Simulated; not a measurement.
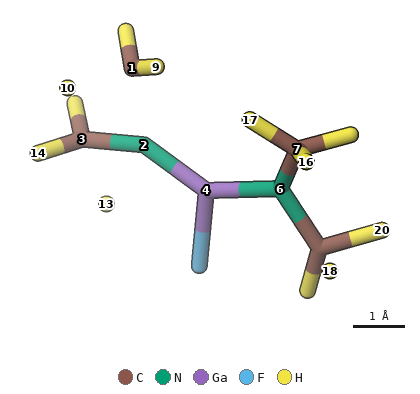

Figure 1. The structure (stick view, seen at a tilt; atoms are numbered from 1 in the order of the input). Sticks mark near contacts.

**Single-point calculation of C4H12FGaN2 (charge +3)**

System: C4H12FGaN2, charge +3, multiplicity 2.
Method: UKS SVWN5/def2-TZVPP.

Some settings of this run were made unusual or wrong on purpose. The geometry was changed on purpose from one at this level: PBE0-D4/def2-TZVP. Figures and captions count atoms from 1; the log counts them from 0 in places.

### Input
```yaml
crystal:
  periodic: [false, false, false]
  atoms:
    - {symbol: C, position_ang: [0.404925, -1.975896, 1.347279]}
    - {symbol: N, position_ang: [0.496374, -1.434988, -0.325532]}
    - {symbol: C, position_ang: [1.208357, -2.523763, -0.624286]}
    - {symbol: Ga, position_ang: [0.030918, 0.007282, -0.722025]}
    - {symbol: F, position_ang: [0.367426, 0.245214, -2.451331]}
    - {symbol: N, position_ang: [-0.710881, 1.454098, 0.066718]}
    - {symbol: C, position_ang: [-0.889113, 1.758694, 1.323514]}
    - {symbol: C, position_ang: [-0.974158, 2.411324, -0.993976]}
    - {symbol: H, position_ang: [0.339736, -1.269666, 1.931591]}
    - {symbol: H, position_ang: [1.769516, -2.294186, 1.358680]}
    - {symbol: H, position_ang: [-0.030149, -2.763203, 1.489456]}
    - {symbol: H, position_ang: [0.575318, -3.609488, -0.883862]}
    - {symbol: H, position_ang: [1.025381, -1.954077, -2.105613]}
    - {symbol: H, position_ang: [2.203195, -2.672005, -0.543090]}
    - {symbol: H, position_ang: [-1.865479, 2.222582, 1.523176]}
    - {symbol: H, position_ang: [-0.429649, 2.660471, 1.984203]}
    - {symbol: H, position_ang: [-0.335828, 0.921603, 1.814661]}
    - {symbol: H, position_ang: [-0.364649, 3.555936, -0.338982]}
    - {symbol: H, position_ang: [-0.709401, 2.386883, -2.055644]}
    - {symbol: H, position_ang: [-2.091259, 2.989860, -0.693330]}
basis:
  gaussian: {orbitals: def2-TZVPP}
total_charge: 3
magnetization: {spin_polarized: true, initial_magnetization: 1}
hamiltonian: {xc: {name: SVWN5}}
output: {forces: true}
```

Machine: 4 CPU threads and a GPU, shared host.

Command:
```bash
dft run in.yaml --threads 4 --pin off --events-out ev --progress --plain --max-ram 66560MiB --backend cuda --devices 0, --max-vram 37GiB
```

### What the program printed
```
Functional definition: SVWN5
  name "SVWN5"
  cite "Dirac, Proc. Camb. Phil. Soc. 26, 376 (1930) doi:10.1017/S0305004100016108"
  cite "Slater, Phys. Rev. 81, 385 (1951) doi:10.1103/PhysRev.81.385"
  cite "Vosko, Wilk & Nusair, Can. J. Phys. 58, 1200 (1980) doi:10.1139/p80-159"
  exchange = slater_x
  correlation = vwn5_c
2262 factors; their error is unknown
mean field evaluation 1: about -62141.2255 eV, gradient 1.3e2 eV
mean field evaluation 2: about -61734.9014 eV, gradient 2.7e2 eV
mean field evaluation 4: about -62172.4452 eV, gradient 7.1e1 eV
mean field evaluation 8: about -62210.3086 eV, gradient 1.2e1 eV
mean field evaluation 16: about -62211.3867 eV, gradient 1.6e-1 eV
mean field evaluation 32: about -62211.3392 eV, gradient 2.3e-4 eV
mean field evaluation 64: about -62205.8067 eV, gradient 2.2e1 eV
mean field evaluation 96: about -62209.4380 eV, gradient 4.4e0 eV
mean field -62211.33920527 eV, -2286.2245474333 hartree, gradient 5.8e-6 eV, S^2 0.812588; 8 other end points of the search recorded, 0 dependent functions left out
the calculation of the forces begins
reference -62211.33925400 eV, -2286.2245492241 hartree; 44, 43 occupied and 389, 390 virtual orbitals, 2262 factors
Total energy: -62211.33925400 eV, -2286.2245492241 hartree
Atom 0 at     0.404925    -1.975896     1.347279 Å, force    10.818972     0.868255    -9.027061 eV/Å
Atom 1 at     0.496374    -1.434988    -0.325532 Å, force     1.883992    -9.011510     6.876212 eV/Å
Atom 2 at     1.208357    -2.523763    -0.624286 Å, force    -5.631157    -1.992998    -4.054929 eV/Å
Atom 3 at     0.030918     0.007282    -0.722025 Å, force    -1.613356     7.148870    -4.743204 eV/Å
Atom 4 at     0.367426     0.245214    -2.451331 Å, force    -0.326498    -0.234971     1.426127 eV/Å
Atom 5 at    -0.710881     1.454098     0.066718 Å, force     0.157844     3.901902    -5.915723 eV/Å
Atom 6 at    -0.889113     1.758694     1.323514 Å, force     1.820640    -0.792068     3.834949 eV/Å
Atom 7 at    -0.974158     2.411324    -0.993976 Å, force    -1.402305     3.562545     5.191536 eV/Å
Atom 8 at     0.339736    -1.269666     1.931591 Å, force    -0.767014     8.060591     5.950358 eV/Å
Atom 9 at     1.769516    -2.294186     1.358680 Å, force    -3.604818     0.637430     0.690649 eV/Å
Atom 10 at    -0.030149    -2.763203     1.489456 Å, force    -5.772331    -9.112479     0.892710 eV/Å
Atom 11 at     0.575318    -3.609488    -0.883862 Å, force     1.327574     2.371058     0.642221 eV/Å
Atom 12 at     1.025381    -1.954077    -2.105613 Å, force     0.547925    -0.876251     0.473820 eV/Å
Atom 13 at     2.203195    -2.672005    -0.543090 Å, force     4.204283    -0.065320     0.410867 eV/Å
Atom 14 at    -1.865479     2.222582     1.523176 Å, force    -1.141027    -0.256408     0.666881 eV/Å
Atom 15 at    -0.429649     2.660471     1.984203 Å, force     0.077979    -0.552482    -1.345593 eV/Å
Atom 16 at    -0.335828     0.921603     1.814661 Å, force    -1.571407     0.303450     1.422457 eV/Å
Atom 17 at    -0.364649     3.555936    -0.338982 Å, force    -1.400973    -2.150032    -2.075628 eV/Å
Atom 18 at    -0.709401     2.386883    -2.055644 Å, force     0.070337    -0.848916    -0.261609 eV/Å
Atom 19 at    -2.091259     2.989860    -0.693330 Å, force     2.321340    -0.960666    -1.055040 eV/Å
Dipole moment:    -0.213497     0.380992     1.551594 e Å
```

### Outcome

| quantity | value |
| --- | --- |
| outcome | converged |
| total energy | −62211.3393 eV |
| ⟨S²⟩ | 0.813 |
| SCF solution under orbital rotations | stable |
| largest force (length of the vector) | 14.117 eV/Å |
| wall time | 16 s (CPU time 27 s) |
| peak memory | 1.2 GiB |

A setting was made wrong on purpose: charge. The run converged all the same; its numbers are those of the faulty input and shouldn't be used.

Hardware used: one NVIDIA H100 GPU, with 4 threads of AMD EPYC 7R13. The machine and GPU were shared with other jobs. The program was a development build.
